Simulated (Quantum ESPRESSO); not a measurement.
# KClO2: valence-band photoemission, part 3 of 15

Aim: the valence spectrum of KClO2 from He I to hard X-rays, and which orbitals make each feature.

Quantum ESPRESSO 7.5; DFT, PBEsol, plane waves, ultrasoft GBRV pseudopotentials, scalar-relativistic (the session's first sound run).

So far. Step 2 (The base run: self-consistent run): At this level the gap is 2.19 eV on the k-mesh of the self-consistent run, which can miss the band edges.

## (4) Projected DOS and spectra

projwfc.x splits the states by atom and shell, which the spectra need, since each shell has its own cross section.

projwfc.in

```
&projwfc
  prefix = 'pes'
  outdir = './tmp'
  filpdos = 'pes'
  ngauss = 0
  degauss = 0.00735
  DeltaE = 0.05
  Emin = -23.59
  Emax = 18.41
/
```

Command:

```
$ OMP_NUM_THREADS=1 mpirun -n 4 projwfc.x -nk 4 -in projwfc.in > projwfc.out
```

Log:

```text
[banner, memory and clock lines left out]
Program PROJWFC v.7.5 starts

          URL

     ./tmp/pes.save/

     IMPORTANT: XC functional enforced from input :
     Exchange-correlation= PBESOL
                           (   1   4  10   8   0   0   0)
     Any further DFT definition will be discarded
     Please, verify this is what you really want

     G-vector sticks info

     Check: negative core charge=   -0.000002

     negative rho (up, down):  2.570E-02 0.000E+00

     Gaussian broadening (read from input): ngauss,degauss=   0    0.007350

     Calling projwave ....

  Problem Sizes
  natomwfc =           40
  nbnd     =           48
  nkstot   =           84
  npwx     =         4198
  nkb      =          124

     Atomic states used for projection
     (read from pseudopotential files):

     state #   1: atom   1 (K  ), wfc  1 (l=0 m= 1)
     state #   2: atom   1 (K  ), wfc  2 (l=1 m= 1)
     state #   3: atom   1 (K  ), wfc  2 (l=1 m= 2)
     state #   4: atom   1 (K  ), wfc  2 (l=1 m= 3)
     state #   5: atom   1 (K  ), wfc  3 (l=0 m= 1)
     state #   6: atom   1 (K  ), wfc  4 (l=1 m= 1)
     state #   7: atom   1 (K  ), wfc  4 (l=1 m= 2)
     state #   8: atom   1 (K  ), wfc  4 (l=1 m= 3)
     state #   9: atom   2 (K  ), wfc  1 (l=0 m= 1)
     state #  10: atom   2 (K  ), wfc  2 (l=1 m= 1)
     state #  11: atom   2 (K  ), wfc  2 (l=1 m= 2)
     state #  12: atom   2 (K  ), wfc  2 (l=1 m= 3)
     state #  13: atom   2 (K  ), wfc  3 (l=0 m= 1)
     state #  14: atom   2 (K  ), wfc  4 (l=1 m= 1)
     state #  15: atom   2 (K  ), wfc  4 (l=1 m= 2)
     state #  16: atom   2 (K  ), wfc  4 (l=1 m= 3)
     state #  17: atom   3 (Cl ), wfc  1 (l=0 m= 1)
     state #  18: atom   3 (Cl ), wfc  2 (l=1 m= 1)
     state #  19: atom   3 (Cl ), wfc  2 (l=1 m= 2)
     state #  20: atom   3 (Cl ), wfc  2 (l=1 m= 3)
     state #  21: atom   4 (Cl ), wfc  1 (l=0 m= 1)
     state #  22: atom   4 (Cl ), wfc  2 (l=1 m= 1)
     state #  23: atom   4 (Cl ), wfc  2 (l=1 m= 2)
     state #  24: atom   4 (Cl ), wfc  2 (l=1 m= 3)
     state #  25: atom   5 (O  ), wfc  1 (l=0 m= 1)
     state #  26: atom   5 (O  ), wfc  2 (l=1 m= 1)
     state #  27: atom   5 (O  ), wfc  2 (l=1 m= 2)
     state #  28: atom   5 (O  ), wfc  2 (l=1 m= 3)
     state #  29: atom   6 (O  ), wfc  1 (l=0 m= 1)
     state #  30: atom   6 (O  ), wfc  2 (l=1 m= 1)
     state #  31: atom   6 (O  ), wfc  2 (l=1 m= 2)
     state #  32: atom   6 (O  ), wfc  2 (l=1 m= 3)
     state #  33: atom   7 (O  ), wfc  1 (l=0 m= 1)
     state #  34: atom   7 (O  ), wfc  2 (l=1 m= 1)
     state #  35: atom   7 (O  ), wfc  2 (l=1 m= 2)
     state #  36: atom   7 (O  ), wfc  2 (l=1 m= 3)
     state #  37: atom   8 (O  ), wfc  1 (l=0 m= 1)
     state #  38: atom   8 (O  ), wfc  2 (l=1 m= 1)
     state #  39: atom   8 (O  ), wfc  2 (l=1 m= 2)
     state #  40: atom   8 (O  ), wfc  2 (l=1 m= 3)

 k =   0.0000000000  0.0000000000  0.0000000000
==== e(   1) =   -24.56710 eV ====
     psi = 0.488*[#   1]+0.488*[#   9]+0.012*[#   5]+0.012*[#  13]
    |psi|^2 = 1.000
==== e(   2) =   -24.53076 eV ====
     psi = 0.497*[#   1]+0.497*[#   9]
    |psi|^2 = 1.000
==== e(   3) =   -18.65282 eV ====
     psi = 0.182*[#  17]+0.182*[#  21]+0.093*[#  25]+0.093*[#  29]+0.093*[#  33]
          +0.093*[#  37]+0.060*[#   5]+0.060*[#  13]+0.020*[#  20]+0.020*[#  24]
          +0.016*[#  27]+0.016*[#  31]+0.016*[#  35]+0.016*[#  39]+0.007*[#  28]
          +0.007*[#  32]+0.007*[#  36]+0.007*[#  40]+0.002*[#   1]+0.002*[#   9]

    |psi|^2 = 0.994
==== e(   4) =   -18.63346 eV ====
     psi = 0.167*[#  17]+0.167*[#  21]+0.088*[#   6]+0.088*[#  14]+0.086*[#  25]
          +0.086*[#  29]+0.086*[#  33]+0.086*[#  37]+0.022*[#  20]+0.022*[#  24]
          +0.017*[#  27]+0.017*[#  31]+0.017*[#  35]+0.017*[#  39]+0.007*[#  28]
          +0.007*[#  32]+0.007*[#  36]+0.007*[#  40]
    |psi|^2 = 0.994
==== e(   5) =   -15.03001 eV ====
     psi = 0.189*[#  25]+0.189*[#  29]+0.189*[#  33]+0.189*[#  37]+0.097*[#  19]
          +0.097*[#  23]+0.005*[#  27]+0.005*[#  31]+0.005*[#  35]+0.005*[#  39]
          +0.005*[#  28]+0.005*[#  32]+0.005*[#  36]+0.005*[#  40]
    |psi|^2 = 0.988
==== e(   6) =   -15.03000 eV ====
     psi = 0.190*[#  25]+0.190*[#  29]+0.190*[#  33]+0.190*[#  37]+0.096*[#  19]
          +0.096*[#  23]+0.005*[#  27]+0.005*[#  31]+0.005*[#  35]+0.005*[#  39]
          +0.004*[#  28]+0.004*[#  32]+0.004*[#  36]+0.004*[#  40]
    |psi|^2 = 0.989
==== e(   7) =    -8.71544 eV ====
     psi = 0.261*[#   2]+0.261*[#  10]+0.107*[#  17]+0.107*[#  21]+0.040*[#  25]
          +0.040*[#  29]+0.040*[#  33]+0.040*[#  37]+0.012*[#   6]+0.012*[#  14]
          +0.010*[#  27]+0.010*[#  31]+0.010*[#  35]+0.010*[#  39]+0.009*[#  20]
          +0.009*[#  24]+0.004*[#  28]+0.004*[#  32]+0.004*[#  36]+0.004*[#  40]
          +0.003*[#   4]+0.003*[#  12]
    |psi|^2 = 1.000
==== e(   8) =    -8.26016 eV ====
     psi = 0.211*[#  17]+0.211*[#  21]+0.106*[#  25]+0.106*[#  29]+0.106*[#  33]
          +0.106*[#  37]+0.035*[#  20]+0.035*[#  24]+0.010*[#  27]+0.010*[#  31]
          +0.010*[#  35]+0.010*[#  39]+0.009*[#  28]+0.009*[#  32]+0.009*[#  36]
          +0.009*[#  40]+0.002*[#   5]+0.002*[#  13]
    |psi|^2 = 0.998
==== e(   9) =    -8.14286 eV ====
     psi = 0.484*[#   4]+0.484*[#  12]+0.005*[#   8]+0.005*[#  16]+0.003*[#   2]
          +0.003*[#  10]+0.003*[#  20]+0.003*[#  24]+0.002*[#  27]+0.002*[#  31]
          +0.002*[#  35]+0.002*[#  39]
    |psi|^2 = 1.000
==== e(  10) =    -8.09941 eV ====
     psi = 0.489*[#   3]+0.489*[#  11]+0.005*[#   7]+0.005*[#  15]+0.001*[#  28]
          +0.001*[#  32]+0.001*[#  36]+0.001*[#  40]+0.001*[#  27]+0.001*[#  31]
          +0.001*[#  35]+0.001*[#  39]
    |psi|^2 = 1.000
==== e(  11) =    -8.07357 eV ====
     psi = 0.479*[#   4]+0.479*[#  12]+0.012*[#   2]+0.012*[#  10]+0.009*[#   8]
          +0.009*[#  16]
    |psi|^2 = 1.000
==== e(  12) =    -8.06106 eV ====
     psi = 0.488*[#   3]+0.488*[#  11]+0.010*[#   7]+0.010*[#  15]
    |psi|^2 = 1.000
==== e(  13) =    -7.98317 eV ====
     psi = 0.470*[#   2]+0.470*[#  10]+0.013*[#   6]+0.013*[#  14]+0.012*[#   4]
          +0.012*[#  12]+0.002*[#  26]+0.002*[#  30]+0.002*[#  34]+0.002*[#  38]

    |psi|^2 = 1.000
==== e(  14) =    -7.73251 eV ====
     psi = 0.218*[#   2]+0.218*[#  10]+0.110*[#  17]+0.110*[#  21]+0.064*[#  25]
          +0.064*[#  29]+0.064*[#  33]+0.064*[#  37]+0.030*[#  20]+0.030*[#  24]
[...]
|psi|^2 = 0.999
==== e(  15) =    -3.32165 eV ====
     psi = 0.237*[#  20]+0.237*[#  24]+0.094*[#  27]+0.094*[#  31]+0.094*[#  35]
[...]
+0.001*[#   9]
    |psi|^2 = 0.993
==== e(  16) =    -3.30774 eV ====
[...]
+0.001*[#  35]+0.001*[#  39]
[...]
+0.006*[#  10]
[...]
psi = 0.489*[#   3]+0.489*[#  11]+0.010*[#   7]+0.010*[#  15]
[...]
+0.001*[#  36]+0.001*[#  40]
[...]
+0.002*[#  31]+0.002*[#  35]+0.002*[#  39]
[...]
+0.046*[#  25]+0.046*[#  29]+0.046*[#  33]+0.046*[#  37]
[...]
+0.047*[#  25]+0.047*[#  29]+0.047*[#  33]+0.047*[#  37]
[...]
+0.002*[#  38]
[...]
+0.001*[#   9]
[...]
+0.001*[#   5]+0.001*[#  13]
[...]
+0.002*[#  14]
[...]
+0.001*[#   8]+0.001*[#  12]+0.001*[#  16]
[...]
psi = 0.241*[#  26]+0.241*[#  30]+0.241*[#  34]+0.241*[#  38]
[...]
+0.001*[#  26]+0.001*[#  30]+0.001*[#  34]+0.001*[#  38]
[...]
+0.004*[#   3]+0.004*[#  11]+0.003*[#  19]+0.003*[#  23]
[...]
+0.001*[#   7]+0.001*[#  11]+0.001*[#  15]
[...]
+0.151*[#  38]+0.007*[#   5]+0.007*[#  13]
[...]
+0.002*[#  15]
[...]
+0.009*[#  25]+0.009*[#  29]+0.009*[#  33]+0.009*[#  37]
[...]
+0.002*[#   1]+0.002*[#   9]
[...]
+0.002*[#  28]+0.002*[#  32]+0.002*[#  36]+0.002*[#  40]
[...]
psi = 0.002*[#   7]+0.002*[#  15]+0.002*[#  19]+0.002*[#  23]
[...]
psi = 0.007*[#   7]+0.007*[#  15]
[...]
+0.001*[#  33]+0.001*[#  37]
[...]
+0.003*[#  38]
[...]
psi = 0.002*[#  26]+0.002*[#  30]+0.002*[#  34]+0.002*[#  38]
[...]
+0.002*[#  12]
[...]
k =   0.0000000000  0.0000000000  0.2001593032
[...]
+0.001*[#  13]
[...]
psi = 0.480*[#   1]+0.480*[#   9]+0.018*[#   6]+0.018*[#  14]
[...]
+0.002*[#   1]+0.002*[#   9]
[...]
+0.001*[#   1]+0.001*[#   9]
[...]
+0.001*[#  35]+0.001*[#  39]
[...]
psi = 0.489*[#   3]+0.489*[#  11]+0.006*[#   7]+0.006*[#  15]
[...]
psi = 0.489*[#   3]+0.489*[#  11]+0.008*[#   7]+0.008*[#  15]
[...]
+0.001*[#  33]+0.001*[#  37]
[...]
psi = 0.011*[#   7]+0.011*[#  15]
[...]
psi = 0.018*[#   7]+0.018*[#  15]
[...]
psi = 0.009*[#   6]+0.009*[#  14]+0.002*[#   8]+0.002*[#  16]
[...]
k =   0.0000000000  0.0000000000 -0.3002389548
[...]
psi = 0.471*[#   1]+0.471*[#   9]+0.028*[#   6]+0.028*[#  14]
[...]
psi = 0.471*[#   1]+0.471*[#   9]+0.028*[#   6]+0.028*[#  14]
[...]
psi = 0.489*[#   3]+0.489*[#  11]+0.007*[#   7]+0.007*[#  15]
[...]
psi = 0.489*[#   3]+0.489*[#  11]+0.007*[#   7]+0.007*[#  15]
[...]
psi = 0.020*[#   7]+0.020*[#  15]
[...]
psi = 0.020*[#   7]+0.020*[#  15]
[...]
k =   0.0900958732  0.0867743664  0.0000000000
[...]
psi = 0.241*[#  26]+0.241*[#  30]+0.241*[#  34]+0.241*[#  38]
[...]
k =   0.0900958732  0.0867743664  0.1000796516
[...]
psi = 0.241*[#  26]+0.241*[#  30]+0.241*[#  34]+0.241*[#  38]
[...]
k =   0.0900958732  0.0867743664  0.2001593032
[...]
+0.004*[#   5]+0.004*[#  13]+0.003*[#   4]+0.003*[#  12]
[...]
+0.001*[#  27]+0.001*[#  31]+0.001*[#  35]+0.001*[#  39]
[...]
+0.002*[#   2]+0.002*[#  10]+0.001*[#   7]+0.001*[#  15]
[...]
+0.001*[#  32]+0.001*[#  36]+
[... cut ...]
#   8]+0.140*[#  16]+0.014*[#  26]
[...]
+0.001*[#  25]+0.001*[#  29]+0.001*[#  33]+0.001*[#  37]
[...]
+0.001*[#   3]+0.001*[#  11]
[...]
+0.001*[#  36]+0.001*[#  40]+0.001*[#   1]+0.001*[#   9]
[...]
+0.002*[#  34]+0.002*[#  38]+0.002*[#  18]+0.002*[#  22]
[...]
k =  -0.0000000000 -0.5206461983  0.2001593032
[...]
+0.002*[#   6]+0.002*[#  14]
[...]
+0.002*[#   5]+0.002*[#  13]
[...]
+0.005*[#  40]+0.002*[#   3]+0.002*[#  11]
[...]
+0.010*[#  36]+0.010*[#  40]+0.003*[#   5]+0.003*[#  13]
[...]
+0.001*[#  39]+0.001*[#   5]+0.001*[#  13]
[...]
+0.001*[#  31]+0.001*[#  35]+0.001*[#  39]
[...]
+0.012*[#  15]
[...]
+0.001*[#   1]+0.001*[#   9]
[...]
+0.001*[#  25]+0.001*[#  29]+0.001*[#  33]+0.001*[#  37]
[...]
+0.001*[#  33]+0.001*[#  37]
[...]
+0.014*[#  15]+0.004*[#   3]+0.004*[#  11]
[...]
+0.005*[#  15]+0.002*[#   3]+0.002*[#  11]
[...]
+0.001*[#  37]
[...]
+0.001*[#  29]+0.001*[#  33]+0.001*[#  37]
[...]
+0.001*[#   4]+0.001*[#  12]
[...]
+0.001*[#   4]+0.001*[#  12]
[...]
+0.007*[#  39]
[...]
+0.001*[#  38]
[...]
+0.008*[#  39]
[...]
+0.001*[#  38]
[...]
==== e(  34) =    11.27398 eV ====
     psi = 0.122*[#   8]+0.122*[#  16]+0.040*[#   5]+0.040*[#  13]+0.007*[#  17]
[...]
+0.001*[#  37]+0.001*[#  20]+0.001*[#  24]
    |psi|^2 = 0.409
==== e(  35) =    11.85225 eV ====
     psi = 0.088*[#   5]+0.088*[#  13]+0.068*[#   6]+0.068*[#  14]+0.018*[#   8]
[...]
+0.002*[#  38]
    |psi|^2 = 0.415
==== e(  36) =    12.07449 eV ====
     psi = 0.171*[#   5]+0.171*[#  13]+0.067*[#   8]+0.067*[#  16]+0.014*[#   6]
[...]
|psi|^2 = 0.618
==== e(  37) =    12.41566 eV ====
     psi = 0.091*[#   8]+0.091*[#  16]+0.055*[#   5]+0.055*[#  13]+0.019*[#   6]
[...]
+0.002*[#  30]+0.002*[#  34]+0.002*[#  38]
    |psi|^2 = 0.453
==== e(  38) =    12.93907 eV ====
     psi = 0.146*[#   6]+0.146*[#  14]+0.007*[#   1]+0.007*[#   9]+0.003*[#  28]
[...]
+0.001*[#  33]+0.001*[#  37]
    |psi|^2 = 0.349
==== e(  39) =    12.99801 eV ====
     psi = 0.161*[#   7]+0.161*[#  15]+0.020*[#  19]+0.020*[#  23]+0.006*[#  28]
          +0.006*[#  32]+0.006*[#  36]+0.006*[#  40]+0.005*[#  27]+0.005*[#  31]
          +0.005*[#  35]+0.005*[#  39]+0.002*[#  25]+0.002*[#  29]+0.002*[#  33]
          +0.002*[#  37]+0.001*[#  26]+0.001*[#  30]+0.001*[#  34]+0.001*[#  38]

    |psi|^2 = 0.416
==== e(  40) =    13.18711 eV ====
     psi = 0.215*[#   7]+0.215*[#  15]+0.011*[#  19]+0.011*[#  23]+0.005*[#  27]
          +0.005*[#  31]+0.005*[#  35]+0.005*[#  39]+0.004*[#  26]+0.004*[#  30]
          +0.004*[#  34]+0.004*[#  38]+0.003*[#  28]+0.003*[#  32]+0.003*[#  36]
          +0.003*[#  40]+0.002*[#  25]+0.002*[#  29]+0.002*[#  33]+0.002*[#  37]

    |psi|^2 = 0.505
==== e(  41) =    13.52512 eV ====
     psi = 0.073*[#   7]+0.073*[#  15]+0.003*[#  19]+0.003*[#  23]+0.003*[#  27]
          +0.003*[#  31]+0.003*[#  35]+0.003*[#  39]+0.002*[#  26]+0.002*[#  30]
          +0.002*[#  34]+0.002*[#  38]+0.001*[#  25]+0.001*[#  29]+0.001*[#  33]
          +0.001*[#  37]
    |psi|^2 = 0.182
==== e(  42) =    13.59375
```

It took 2.8 s on 4 MPI ranks of Arm Neoverse V1, shared host.

Numbers from this step:

* zero of energy: valence-band maximum
* gap from the DOS mesh: 2.192 eV
* share of occupied states in no projected shell: 0.0103 of the occupied states in the window

The DOS has structure finer than the step of the table below, so its rows give means over 2 eV, whole bins alone (the curve runs from -25.2 to 9.34 eV). Peaks (eV: height): total -23.4: 17.9, -19.9: 18.3, -12.9: 39.9, -3.4: 13.1; O 2p -8.1: 3.8, -7.0: 4.8, -3.2: 12.2, -0.6: 5.38; K 3p -12.9: 37.9; Cl 3p -19.9: 3.69, -8.1: 2.62, -7.0: 5.33, -0.6: 3.02; O 2s -23.4: 6.88, -19.9: 13.2, -13.5: 2.55.

The DOS by E, zero at the valence-band maximum; means over each step; 7 of 8 lines; values in states/eV/cell:

| E (eV) | total | O 2p | K 3p | Cl 3p | O 2s | K 4p | Cl 3s |
| --- | --- | --- | --- | --- | --- | --- | --- |
| -24 | 2.00 | 0.200 | 7.5e-4 | 0.0952 | 0.770 | 0.150 | 0.742 |
| -22 | 8.7e-4 | 9.3e-5 | 0 | 4.4e-5 | 3.5e-4 | 3.9e-5 | 3.4e-4 |
| -20 | 2.00 | 0.0759 | 0.00343 | 0.404 | 1.45 | 0.0392 | 3.5e-4 |
| -18 | 0 | 0 | 0 | 0 | 0 | 0 | 0 |
| -16 | 0 | 0 | 0 | 0 | 0 | 0 | 0 |
| -14 | 2.53 | 0.168 | 0.906 | 0.140 | 0.635 | 0.0349 | 0.634 |
| -12 | 5.47 | 0.0633 | 4.96 | 0.0532 | 0.188 | 0.0465 | 0.148 |
| -10 | 0 | 0 | 0 | 0 | 0 | 0 | 0 |
| -8 | 3.94 | 1.75 | 0 | 1.56 | 0.392 | 0.141 | 0.0260 |
| -6 | 2.06 | 0.818 | 0 | 1.07 | 0.0977 | 0.0302 | 0.0182 |
| -4 | 4.00 | 3.55 | 0 | 0.0853 | 0.00750 | 0.111 | 0.0627 |
| -2 | 2.01 | 1.88 | 0 | 0.0391 | 0.00502 | 0.0287 | 0.00978 |
| 0 | 1.98 | 1.21 | 0 | 0.686 | 0.00118 | 0.0210 | 1.9e-4 |
| 2 | 1.36 | 0.452 | 0 | 0.494 | 0.107 | 0.0780 | 0.0621 |
| 4 | 2.70 | 0.851 | 0 | 0.984 | 0.165 | 0.153 | 0.0830 |
| 6 | 3.09 | 0.261 | 0 | 0.104 | 0.0385 | 0.631 | 0.135 |
| 8 | 7.23 | 0.211 | 0 | 0.103 | 0.0540 | 1.39 | 0.0458 |

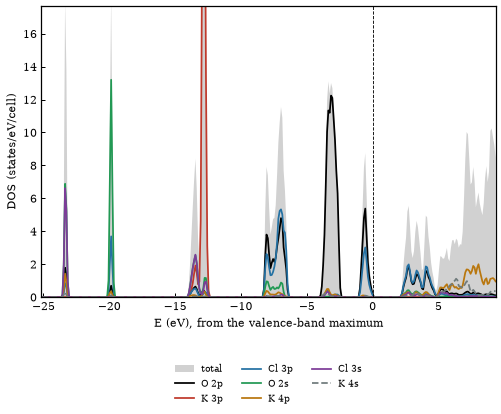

DOS, plotted against E. The peaks of deep states run off the scale.

Simulated valence spectra by photon energy, shown to 13 eV, since a deeper line would dwarf them at some energies; the 100 % can be that line's tail at the edge; this run's widths, added to any smearing of the DOS itself: Gaussian 0.3 eV, Lorentzian 0.1 eV. Intensity against binding energy, zero at the valence-band maximum; values in % of the maximum within 13 eV:

| binding energy (eV) | 21.2 eV | 150 eV | 1486.7 eV | 8047.8 eV |
| --- | --- | --- | --- | --- |
| 0 | 8.18 | 2.37 | 0.658 | 0.428 |
| 2 | 2.24 | 0.775 | 0.121 | 0.150 |
| 4 | 7.36 | 2.62 | 0.464 | 0.968 |
| 6 | 2.48 | 0.760 | 0.346 | 0.405 |
| 8 | 49.9 | 18.1 | 8.87 | 12.9 |
| 10 | 0.331 | 0.246 | 0.195 | 0.285 |
| 12 | - | 1.71 | 1.77 | 2.31 |

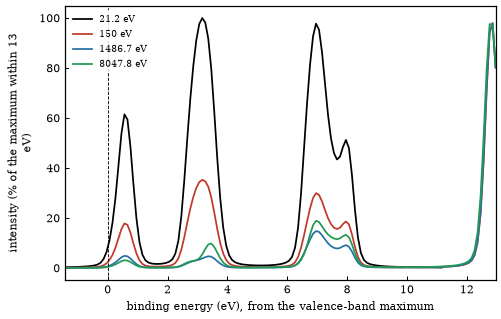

Intensity against binding energy.

Maxima picked by a test of local sharpness, so broad peaks and shoulders can be missing; peaks within 0.45 eV of a curve's cut are left out. Valence peaks, by row:

| photon energy (eV) | binding energy (eV) | height (% of the maximum within 13 eV) | main shell | its share (%) |
| --- | --- | --- | --- | --- |
| 21.2 | 7.985 | 51.33 | Cl 3p | 51.52 |
| 21.2 | 6.985 | 98.06 | Cl 3p | 64.25 |
| 21.2 | 3.185 | 100 | O 2p | 97.55 |
| 21.2 | 0.5853 | 62.23 | O 2p | 54.03 |
| 150 | 23.34 | 32.7 | O 2s | 58.08 |
| 150 | 19.89 | 41.1 | O 2s | 85.08 |
| 150 | 13.44 | 27.18 | O 2s | 38.56 |
| 150 | 12.84 | 100 | K 3p | 92.82 |
| 150 | 7.985 | 18.65 | O 2p | 46.77 |
| 150 | 6.985 | 30.07 | Cl 3p | 45.38 |
| 150 | 3.185 | 35.26 | O 2p | 97.08 |
| 150 | 0.5853 | 18.05 | O 2p | 65.38 |
| 1487 | 23.34 | 49.77 | Cl 3s | 54.82 |
| 1487 | 19.89 | 42.77 | O 2s | 91.92 |
| 1487 | 13.49 | 36.78 | Cl 3s | 43.74 |
| 1487 | 12.84 | 100 | K 3p | 90.32 |
| 1487 | 7.985 | 9.135 | O 2s | 49.91 |
| 1487 | 6.985 | 14.83 | Cl 3p | 59.24 |
| 1487 | 3.385 | 4.705 | O 2p | 44.38 |
| 1487 | 0.5853 | 4.895 | Cl 3p | 81.44 |
| 8048 | 23.34 | 166.5 | Cl 3s | 72.12 |
| 8048 | 19.89 | 86.02 | O 2s | 97.12 |
| 8048 | 13.49 | 103.1 | Cl 3s | 68.71 |
| 8048 | 12.79 | 100 | K 3p | 67.01 |
| 8048 | 7.935 | 13.28 | O 2s | 72.47 |
| 8048 | 6.985 | 19 | O 2s | 47.24 |
| 8048 | 3.435 | 9.93 | Cl 3s | 81.75 |

(Continued in part 4 of 15.)

[Logs are printed without paths, hosts, clocks, repeated set-up lines and the standing remarks that a program may print on its own settings, such as how far it seeks lower states.]

[Hosts, paths, dates, database ids (printed as entryN), source tags and the programs' standing remarks are cut or masked in the printed files.]

[Maps of the electrostatic potential energy from the unnamed code leave out the sawtooth potential of an applied field or a dipole correction, so their vacuum need not be flat; work functions include it.]

[Peak lists hold at most the 14 tallest peaks of each spectrum; further lines can be left out.]
